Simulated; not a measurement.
# Quasi-harmonic thermodynamics of CaSe (Fm-3m), part 3 of 4

Wanted: α(T), C_P(T) and B(T) of CaSe in the quasi-harmonic approximation.

Measurements to reproduce:
- heat capacity C_P per formula unit 48.1 J/mol/K near room temperature (given in “High-Throughput Prediction of Finite-Temperature Properties using the Quasi-Harmonic Approximation”, 2016, arXiv:1603.06924)

DFT LDA, scalar-relativistic, plane waves, PAW (the session's first sound run).

So far, isothermal bulk modulus at 298 K (GPa): step 5 (phonons on strained cells, functional LDA, q-mesh 2×2×2) 53.8.

The database entry behind the starting cell differs from later determinations by our own check (0.1 to 0.3 % short, probably kX units), so it need not match the best structure at ambient conditions.

## 6. Phonons on strained cells, q-mesh 4×4×4

Thermal expansion follows from how the free energy of the vibrations (and of the electrons in a metal) changes with strain, so the program makes strained cells, their phonons and a fit in one run.

File input.yaml:

```yaml
crystal:
  lattice:
    - [0.0, 2.8956489102, 2.8956489102]
    - [2.8956489102, 0.0, 2.8956489102]
    - [2.8956489102, 2.8956489102, 0.0]
  atoms:
    - { symbol: Ca, position: [0.0, 0.0, 0.0] }
    - { symbol: Se, position: [0.5, 0.5, 0.5] }
kpoints:
  mp_grid: { grid: [8, 8, 8] }
hamiltonian:
  xc: lda
scf:
  occupations: { method: fixed }
output:
  eigenvalues: true
phonons:
  method: dfpt
  qmesh: [4, 4, 4]
  temperatures: { t_max: 800.0, t_step: 50 }
  thermal_expansion: {}
```

On the command line:

```console
$ dft run input.yaml --threads 4 --pin off --max-ram 16384MiB --backend cpu --events-out ev --progress --plain --runs-dir out
```

Numbers of over 12 decimals in the logs are rounded to 6 here.

Output:

```text
[...]
Crystal: 2 atoms, lattice volume = 48.559 Å³
Basis set: ecut = 487.2 eV, 1243 PW (Γ), exchange–correlation on 60×60×60 points (8 copies of the dense FFT grid, shifted against one another)
Bands: 17, of which v1, the nominal top of the filled ones, is band 13 counted from 1 (12 counted from 0)
Symmetry: 48 space group operations
[...]
k-points: 29 of 512
[...]
SCF iter   1: F=—  HF=-7160.094136 eV  |F-HF|=—  |Δ(HF+E_count)|=         —  Δρ=4.93e-3  dr2=5.64e-3  ethr=1.77e-3  ⟨swp⟩=4.1  Hψ=2380  notcnv=0  defer=20
[...]
SCF iter   8: F=-7160.092651 eV  HF=-7160.092651 eV  |F-HF|=9.09e-13  |Δ(HF+E_count)|=  1.00e-11  Δρ=6.03e-8  dr2=4.65e-13  ethr=1.00e-12  ⟨swp⟩=6.8  Hψ=2508  notcnv=0
SCF 1 converged in 8 iterations: F = -7160.092651 eV  dr2 = 4.65e-13
[...]
relax step   1: F+E_penalty+E_count = -7160.09265144 eV  Δ(F+E_penalty+E_count) = +0.000e0 eV  max|allowed force component| = 6.738e-31 eV/Å  Δτ_max = 0.0000 Å  (8 SCF iters, accepted)
SCF converged after 8 iterations
Free energy (F): -7160.092651 eV
[...]
Internal energy: -7160.092651 eV  (E = F + TS)
E sigma→0 (E₀):  -7160.092651 eV
Fermi energy:    7.566959 eV
[...]
--- Stress (GPa, compression-positive) ---
       -0.006970      -0.000000      -0.000000
        0.000000      -0.006970      -0.000000
       -0.000000      -0.000000      -0.006970
  P = ⅓ Tr σ = -0.0070 GPa (-0.070 kbar)
--- Band table (eV; the first three rows and the last of 29) ---
  k-point 0: bands = [... 9 lower, -4.5289, 7.5670, 7.5670, 7.5670, 11.0081, 11.0902, 11.0902, 11.0902]
  k-point 1: bands = [... 9 lower, -4.4191, 6.7221, 7.2845, 7.2845, 11.0626, 11.3228, 11.3228, 11.9908]
  k-point 2: bands = [... 9 lower, -4.1399, 5.3778, 6.7583, 6.7583, 11.1724, 11.8859, 11.8859, 13.3283]
  k-point 28: bands = [... 9 lower, -3.7646, 5.4153, 5.4153, 5.7159, 11.8760, 11.8760, 12.8476, 13.4150]
── thermal expansion: 3 new cells, 3 in all ──
thermal expansion: relaxation of cell 2
thermal expansion: relaxation of cell 3
── thermal expansion: 2 new cells, 5 in all ──
thermal expansion: relaxation of cell 4
thermal expansion: lower-state search of cell 4
thermal expansion: phonons of cell 4
thermal expansion: relaxation of cell 5
thermal expansion: phonons of cell 5
── thermal expansion: 5 new cells, 10 in all ──
thermal expansion: relaxation of cell 6
thermal expansion: relaxation of cell 7
thermal expansion: relaxation of cell 8
thermal expansion: relaxation of cell 9
thermal expansion: relaxation of cell 10
thermal expansion: phonons of cell 6
thermal expansion: phonons of cell 7
--- Relaxed structure (1 steps of the walk, 1 accepted, 0 SCFs on fresh bases) ---
  F+E_penalty+E_count = -7160.09265144 eV   max|allowed force component| = 6.738e-31 eV/Å
  atoms:
    - { symbol: Ca, position: [0.0, 0.0, 0.0] }
    - { symbol: Se, position: [0.5, 0.5, 0.5] }
--- Thermal expansion: 10 cells in 3 rounds, 0 GPa ---
  no lower state was reached at cell 4
  without vibrations: a 4.09490, b 4.09490, c 4.09490 Å, V 48.5529 Å³, B 57.28 GPa
  at 0 K: a 4.10217, b 4.10217, c 4.10217 Å, V 48.8120 Å³, B 56.47 GPa
  zero-point expansion: a +0.178, b +0.178, c +0.178, V +0.534 %
[...]
0.00    4.10217    4.10217    4.10217    48.8120 |    0.00    0.00    0.00    0.00 |   29.18 |     0.000     0.000 |    56.47    56.47
   100.00    4.10369    4.10369    4.10369    48.8664 |    9.18    9.18    9.18   27.54 |   38.33 |    33.353    33.228 |    56.01    56.22
   200.00    4.10850    4.10850    4.10850    49.0381 |   13.25   13.25   13.25   39.76 |   41.84 |    45.185    44.672 |    54.93    55.57
   298.15    4.11414    4.11414    4.11414    49.2403 |   14.53   14.53   14.53   43.60 |       - |    48.358    47.454 |    53.80    54.82
   350.00    4.11728    4.11728    4.11728    49.3534 |   14.95   14.95   14.95   44.85 |   44.30 |    49.227    48.114 |    53.18    54.41
   450.00    4.12358    4.12358    4.12358    49.5802 |   15.59   15.59   15.59   46.77 |   45.46 |    50.345    48.817 |    51.97    53.60
   550.00    4.13013    4.13013    4.13013    49.8168 |   16.15   16.15   16.15   48.44 |   46.49 |    51.141    49.177 |    50.74    52.76
   650.00    4.13692    4.13692    4.13692    50.0628 |   16.68   16.68   16.68   50.05 |   47.47 |    51.813    49.384 |    49.47    51.90
   750.00    4.14394    4.14394    4.14394    50.3181 |   17.23   17.23   17.23   51.70 |   48.44 |    52.441    49.514 |    48.17    51.02
   800.00    4.14754    4.14754    4.14754    50.4494 |   17.52   17.52   17.52   52.56 |   48.93 |    52.752    49.562 |    47.51    50.57
[...]
vibrations' free energy: its fit passes through its cells
  the electrons' free energy at temperature is not in it: every band gap is over 0.83 eV
  free energies summed between the sampled wave vectors
[...]
the FFT grids of the static calculations differ: 30 × 30 × 30, 32 × 32 × 32
  band gaps on the cells' k-points are 1.628 to 1.907 eV
```

Run time: 8.1 min. Hardware: 4 threads of Intel Xeon Platinum 8375C at 2.90GHz (Ice Lake), shared host; peak memory 1.5 GiB; 31 min of CPU time.

Numbers from this step:

| Item | Value |
| --- | --- |
| volume expansion coefficient at 298 K | 43.60 1e-6/K |
| C_P at 298 K | 24.18 J/mol-atom/K |
| entropy at 298 K | 34.55 J/mol-atom/K |
| isothermal bulk modulus at 298 K | 53.80 GPa |
| principal linear expansion coefficients at 298 K | 14.53, 14.53, 14.53 1e-6/K |

Strained cells of the study; zero-point energy where phonons were solved; the pressures are stresses at a fixed cutoff and can carry an offset from the finite basis. Expansion cells, by row:

```csv
cell,|a| (Å),|b| (Å),|c| (Å),V (Å³/atom),E - E_lowest (meV/atom),"pressure, compression positive (GPa)",gap (eV),zero-point energy (meV/atom)
1,4.095,4.095,4.095,24.28,0,-0.015,1.715,-
2,4.128,4.128,4.128,24.87,2.461,-1.317,1.78,-
3,4.063,4.063,4.063,23.71,2.496,1.423,1.646,-
4,4.095,4.095,4.095,24.28,0,-0.019,1.715,29.22
5,4.116,4.116,4.116,24.65,0.986,-0.849,1.757,28.53
6,4.142,4.142,4.142,25.12,4.934,-1.829,1.807,27.67
7,4.165,4.165,4.165,25.55,10.92,-2.639,1.85,26.9
8,4.055,4.055,4.055,23.57,3.915,1.803,1.628,-
9,4.075,4.075,4.075,23.92,0.954,0.864,1.673,-
10,4.199,4.199,4.199,26.17,23.13,-3.683,1.907,-
```

Quasi-harmonic; a, b, c are the run's own cell vectors. Expansion, by row:

```csv
T (K),a (Å),b (Å),c (Å),alpha (deg),beta (deg),gamma (deg),cell volume (Å³/cell),alpha_a (1e-6/K),alpha_b (1e-6/K),alpha_c (1e-6/K),alpha_V (1e-6/K),C_P (J/mol-atom/K),C_V (J/mol-atom/K),S (J/mol-atom/K),B_T (GPa),B_S (GPa),Grueneisen,extrapolation,fit error (1e-6/K)
0,4.102,4.102,4.102,60,60,60,48.81,0,0,0,0,0,0,0,56.47,56.47,-,0,0
50,4.102,4.102,4.102,60,60,60,48.82,3.29,3.29,3.29,9.86,7.198,7.194,2.984,56.4,56.43,1.137,0,0
100,4.104,4.104,4.104,60,60,60,48.87,9.18,9.18,9.18,27.54,16.68,16.61,11.29,56.01,56.22,1.366,0,0
150,4.106,4.106,4.106,60,60,60,48.95,11.92,11.92,11.92,35.77,20.73,20.58,18.93,55.49,55.91,1.421,0,0
200,4.109,4.109,4.109,60,60,60,49.04,13.25,13.25,13.25,39.76,22.59,22.34,25.18,54.93,55.57,1.444,0,0.01
250,4.111,4.111,4.111,60,60,60,49.14,14.03,14.03,14.03,42.08,23.59,23.23,30.34,54.36,55.19,1.457,0,0.01
298.1,4.114,4.114,4.114,60,60,60,49.24,14.53,14.53,14.53,43.6,24.18,23.73,34.55,53.8,54.82,1.466,0,0.01
300,4.114,4.114,4.114,60,60,60,49.24,14.55,14.55,14.55,43.65,24.2,23.74,34.7,53.78,54.81,1.466,0,0.01
350,4.117,4.117,4.117,60,60,60,49.35,14.95,14.95,14.95,44.85,24.61,24.06,38.46,53.18,54.41,1.474,0,0.01
400,4.12,4.12,4.12,60,60,60,49.47,15.29,15.29,15.29,45.87,24.92,24.27,41.77,52.58,54.01,1.48,0,0.01
450,4.124,4.124,4.124,60,60,60,49.58,15.59,15.59,15.59,46.77,25.17,24.41,44.72,51.97,53.6,1.487,0,0.01
500,4.127,4.127,4.127,60,60,60,49.7,15.87,15.87,15.87,47.62,25.38,24.51,47.38,51.36,53.18,1.493,0,0.01
550,4.13,4.13,4.13,60,60,60,49.82,16.15,16.15,16.15,48.44,25.57,24.59,49.81,50.74,52.76,1.499,0,0.01
600,4.133,4.133,4.133,60,60,60,49.94,16.41,16.41,16.41,49.24,25.74,24.65,52.04,50.11,52.33,1.505,0,0.01
650,4.137,4.137,4.137,60,60,60,50.06,16.68,16.68,16.68,50.05,25.91,24.69,54.11,49.47,51.9,1.512,0,0.01
700,4.14,4.14,4.14,60,60,60,50.19,16.96,16.96,16.96,50.87,26.07,24.73,56.04,48.82,51.46,1.518,0,0.01
750,4.144,4.144,4.144,60,60,60,50.32,17.23,17.23,17.23,51.7,26.22,24.76,57.84,48.17,51.02,1.524,0,0.02
800,4.148,4.148,4.148,60,60,60,50.45,17.52,17.52,17.52,52.56,26.38,24.78,59.54,47.51,50.57,1.531,0,0.03
```

The expansion coefficient by temperature; values in 1e-6/K:

```csv
temperature (K),volume,principal 1
0,0,0
50,9.86,3.29
100,27.5,9.18
150,35.8,11.9
200,39.8,13.2
250,42.1,14.0
298,43.6,14.5
300,43.6,14.6
350,44.9,14.9
400,45.9,15.3
450,46.8,15.6
500,47.6,15.9
550,48.4,16.1
600,49.2,16.4
650,50.0,16.7
700,50.9,17.0
750,51.7,17.2
800,52.6,17.5
```

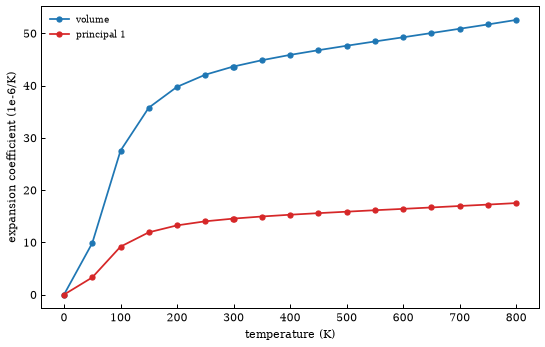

Expansion coefficient against temperature.

Changing the q-mesh (2×2×2 → 4×4×4) takes the volume expansion at 298 K from 43.6 to 43.6 × 10⁻⁶/K and B_T from 53.8 to 53.8 GPa.

## 7. A new level, relaxed again

The functional, the potentials or the cutoff change, so the crystal is relaxed again at the new setting.

This step: DFT PBE, scalar-relativistic, plane waves, PAW.

input.yaml, the sections that differ from step 6:

```yaml
hamiltonian:
  xc: pbe
output:
  forces: true
  stress: true
  eigenvalues: true
  write_density: true
  write_potential: true
  elf: true
  volumetric_format: npy
relax:
  adjacent_minimum: "off"
  f_tol: 0.001
  max_steps: 60
  cell: { stress_tol: 0.01 }
# crystal, kpoints, scf: as in step 6
# phonons: removed
```

Total energies of two functionals don't compare.

Output:

```text
[...]
Crystal: 2 atoms, lattice volume = 48.559 Å³
Basis set: ecut = 420 eV, 941 PW (Γ), exchange–correlation on 60×60×60 points (8 copies of the dense FFT grid, shifted against one another)
Bands: 17, of which v1, the nominal top of the filled ones, is band 13 counted from 1 (12 counted from 0)
Symmetry: 48 space group operations
[...]
k-points: 29 of 512
[...]
SCF iter   1: F=—  HF=-7289.942458 eV  |F-HF|=—  |Δ(HF+E_count)|=         —  Δρ=4.29e-4  dr2=6.33e-5  ethr=1.77e-3  ⟨swp⟩=4.3  Hψ=2342  notcnv=0  defer=19
[...]
SCF iter   6: F=-7289.942175 eV  HF=-7289.942175 eV  |F-HF|=8.08e-8  |Δ(HF+E_count)|=   1.23e-7  Δρ=9.29e-6  dr2=7.86e-8  ethr=3.85e-10  ⟨swp⟩=9.1  Hψ=3975  notcnv=0
SCF 1 converged in 6 iterations: F = -7289.942175 eV  dr2 = 7.86e-8
[...]
relax step   1: F+E_penalty+E_count = -7289.94217454 eV  Δ(F+E_penalty+E_count) = +0.000e0 eV  max|allowed force component| = 1.159e-30 eV/Å  Δτ_max = 0.0000 Å  P = +4.856 GPa  Ω = 48.559 Å³  (6 SCF iters, dr2 threshold 1.00e-7 eV, accepted)
Crystal: 2 atoms, lattice volume = 55.154 Å³
Basis set: ecut = 420 eV, 1067 PW (Γ), exchange–correlation on 60×60×60 points (8 copies of the dense FFT grid, shifted against one another)
[...]
SCF iter   6: F=-7289.989175 eV  HF=-7289.989175 eV  |F-HF|=1.05e-7  |Δ(HF+E_count)|=   1.11e-6  Δρ=9.12e-6  dr2=4.61e-8  ethr=7.69e-10  ⟨swp⟩=13.2  Hψ=5387  notcnv=0
SCF 2 converged in 6 iterations: F = -7289.989175 eV  dr2 = 4.61e-8
relax step   2: F+E_penalty+E_count = -7289.98917458 eV  Δ(F+E_penalty+E_count) = -4.700e-2 eV  max|allowed force component| = 8.793e-31 eV/Å  Δτ_max = 0.0000 Å  P = -1.849 GPa  Ω = 55.154 Å³  energy of the carried Pulay correction = -2.736e-4 eV  (6 SCF iters, dr2 threshold 2.00e-7 eV, accepted)
Crystal: 2 atoms, lattice volume = 53.163 Å³
Basis set: ecut = 420 eV, 1037 PW (Γ), exchange–correlation on 60×60×60 points (8 copies of the dense FFT grid, shifted against one another)
[...]
SCF iter   5: F=-7290.002630 eV  HF=-7290.002630 eV  |F-HF|=5.97e-8  |Δ(HF+E_count)|=   1.42e-6  Δρ=1.51e-5  dr2=6.00e-8  ethr=7.69e-10  ⟨swp⟩=10.1  Hψ=4507  notcnv=0
SCF 3 converged in 5 iterations: F = -7290.002630 eV  dr2 = 6.00e-8
relax step   3: F+E_penalty+E_count = -7290.00262957 eV  Δ(F+E_penalty+E_count) = -1.345e-2 eV  max|allowed force component| = 8.587e-31 eV/Å  Δτ_max = 0.0000 Å  P = -0.254 GPa  Ω = 53.163 Å³  energy of the carried Pulay correction = -1.948e-4 eV  (5 SCF iters, dr2 threshold 2.00e-7 eV, accepted)
[...]
relax step   4: F+E_penalty+E_count = -7290.00286722 eV  Δ(F+E_penalty+E_count) = -2.377e-4 eV  max|allowed force component| = 1.249e-30 eV/Å  Δτ_max = 0.0000 Å  P = +0.017 GPa  Ω = 52.860 Å³  energy of the carried Pulay correction = -1.825e-4 eV  (4 SCF iters, dr2 threshold 1.61e-7 eV, accepted)
[...]
relax step   5: F+E_penalty+E_count = -7290.00286753 eV  Δ(F+E_penalty+E_count) = -3.065e-7 eV  max|allowed force component| = 2.892e-30 eV/Å  Δτ_max = 0.0000 Å  P = +0.001 GPa  Ω = 52.878 Å³  energy of the carried Pulay correction = -1.832e-4 eV  (4 SCF iters, dr2 threshold 7.39e-10 eV, accepted)
[...]
SCF iter   9: F=-7290.003038 eV  HF=-7290.003038 eV  |F-HF|=1.82e-12  |Δ(HF+E_count)|=  1.82e-12  Δρ=6.35e-9  dr2=3.70e-14  ethr=1.00e-12  ⟨swp⟩=6.6  Hψ=2542  notcnv=0
SCF 6 converged in 9 iterations: F = -7290.003038 eV  dr2 = 3.70e-14
relax step   6: F+E_penalty+E_count = -7290.00303803 eV  Δ(F+E_penalty+E_count) = -1.705e-4 eV  max|allowed force component| = 2.892e-30 eV/Å  Δτ_max = 0.0000 Å  P = -0.000 GPa  Ω = 52.878 Å³  stress off target by 4.86e-4 GPa  SCF on the basis re-selected at this cell (its energy is not comparable with the rows above)  (9 SCF iters)
[...]
SCF converged after 9 iterations
Free energy (F): -7290.003038 eV
[...]
Internal energy: -7290.003038 eV  (E = F + TS)
E sigma→0 (E₀):  -7290.003038 eV
Fermi energy:    6.829501 eV
[...]
--- Stress (GPa, compression-positive) ---
       -0.000486      -0.000000      -0.000000
       -0.000000      -0.000486      -0.000000
       -0.000000      -0.000000      -0.000486
  P = ⅓ Tr σ = -0.0005 GPa (-0.005 kbar)
--- Band table (eV; the first three rows and the last of 29) ---
  k-point 0: bands = [... 9 lower, -4.8939, 6.8295, 6.8295, 6.8295, 10.0608, 10.5470, 10.5470, 10.5470]
  k-point 1: bands = [... 9 lower, -4.8066, 6.0802, 6.6017, 6.6017, 10.4105, 10.7517, 10.7517, 11.0651]
  k-point 2: bands = [... 9 lower, -4.5856, 4.8763, 6.1609, 6.1609, 10.5409, 11.2519, 11.2519, 12.4382]
  k-point 28: bands = [... 9 lower, -4.2600, 4.9003, 4.9003, 5.2068, 11.2135, 11.2135, 12.0181, 12.4817]
--- Relaxed structure (5 steps of the walk, 5 accepted, 1 SCFs on fresh bases) ---
[...]
cell:  # Å, volume = 52.8778 Å³
    - [0, 2.979072, 2.979072]
    - [2.979072, 0, 2.979072]
    - [2.979072, 2.979072, 0]
  atoms:
    - { symbol: Ca, position: [0, 0, 0] }
    - { symbol: Se, position: [0.500000, 0.500000, 0.500000] }
```

Wall time 2.7 s (4 threads); peak memory 0.42 GiB; 8.6 s of CPU time.

Step by step:

```csv
step,energy less that of the first step (eV),largest force component (eV/Å),pressure (GPa),volume (Å³)
1,0.0000,0.0000,4.86,48.56
2,-0.0470,0.0000,-1.85,55.15
3,-0.0605,0.0000,-0.25,53.16
4,-0.0607,0.0000,0.02,52.86
5,-0.0607,0.0000,0.00,52.88
6*,-0.0609,0.0000,0.00,52.88
```

Relaxation steps marked * repeat the geometry before them on a plane-wave basis chosen anew for their cell, so energy and pressure can jump there.

The run keeps the 48 symmetry operations that it works with, so distortions that break them were not tested.

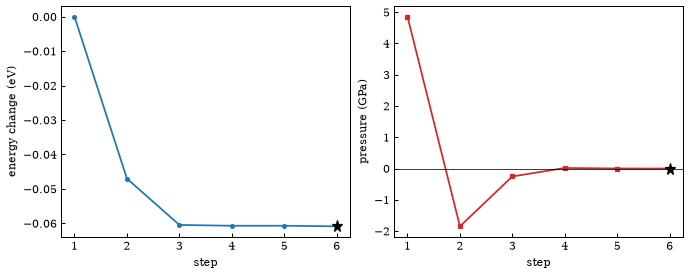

Energy and pressure along the relaxation. Stars mark steps on a basis chosen anew.

```csv
"conventional cell, symmetrised",before,after,change
a (Å),5.791,5.958,+2.9 %
b (Å),5.791,5.958,+2.9 %
c (Å),5.791,5.958,+2.9 %
volume (Å³/atom),24.28,26.44,+8.9 %
```

Final coordinates:

```xyz
2
Lattice="0.0000 2.9791 2.9791 2.9791 0.0000 2.9791 2.9791 2.9791 0.0000" Properties=species:S:1:pos:R:3 pbc="T T T"
Ca    0.0000    0.0000    0.0000
Se    2.9791    2.9791    2.9791
```

Numbers from this step:

```yaml
pressure: -4.86e-4 GPa
gap_on_the_k_mesh: 2.083 eV
volume_per_atom: 26.44 Å³
```

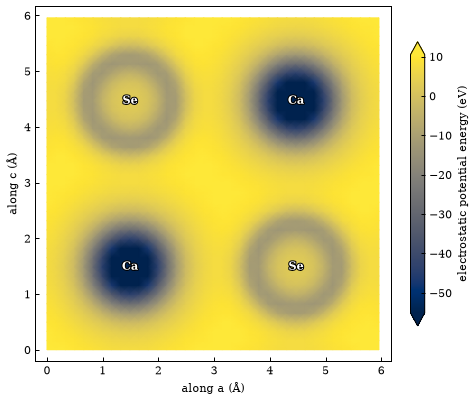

Electrostatic potential energy in the ac plane of the conventional cell at fractional y = 0.000, with atoms of Ca and Se within 0.2 Å of it. With pseudopotentials it is smooth inside the atoms' cores, unlike the true potential. The map starts off the cell's origin, so that atoms lie inside it.

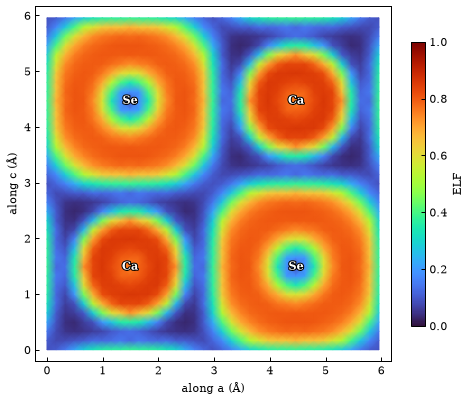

ELF in the ac plane of the conventional cell at fractional y = 0.000, with atoms of Ca and Se within 0.2 Å of it. It is the smooth field of the valence electrons, not physical close to the nuclei. The map starts off the cell's origin, so that atoms lie inside it.

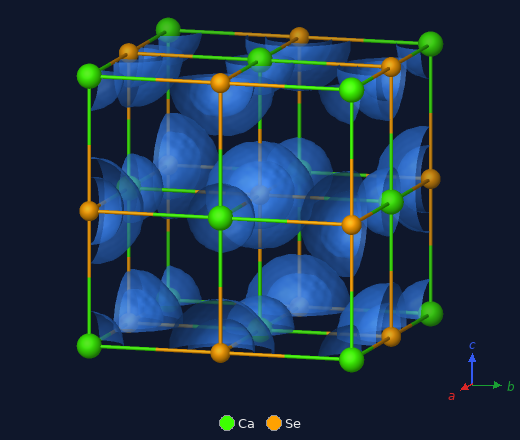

Surface of ELF = 0.78.

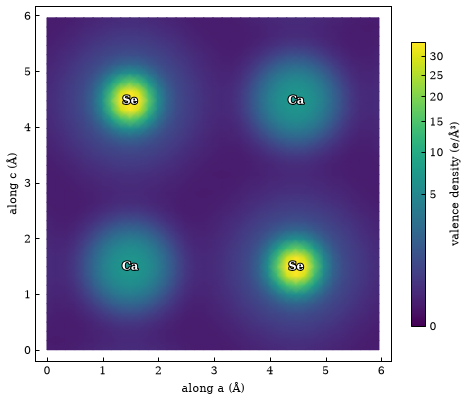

Valence density in the ac plane of the conventional cell at fractional y = 0.000, with atoms of Ca and Se within 0.2 Å of it. It is the smooth field of the valence electrons, not physical close to the nuclei. The map starts off the cell's origin, so that atoms lie inside it. The colour scale is stretched toward low values.

The residual pressure is -4.9e-4 GPa, small enough for phonons.

(Part 3 of 4 ends here.)

[Logs are printed without paths, hosts, clocks, repeated set-up lines and the standing remarks that a program may print on its own settings, such as how far it seeks lower states.]

[Hosts, paths, dates, database ids (printed as entryN), source tags and the programs' standing remarks are cut or masked in the printed files.]

[A step with changed settings may run another functional than the one named; its input shows which.]
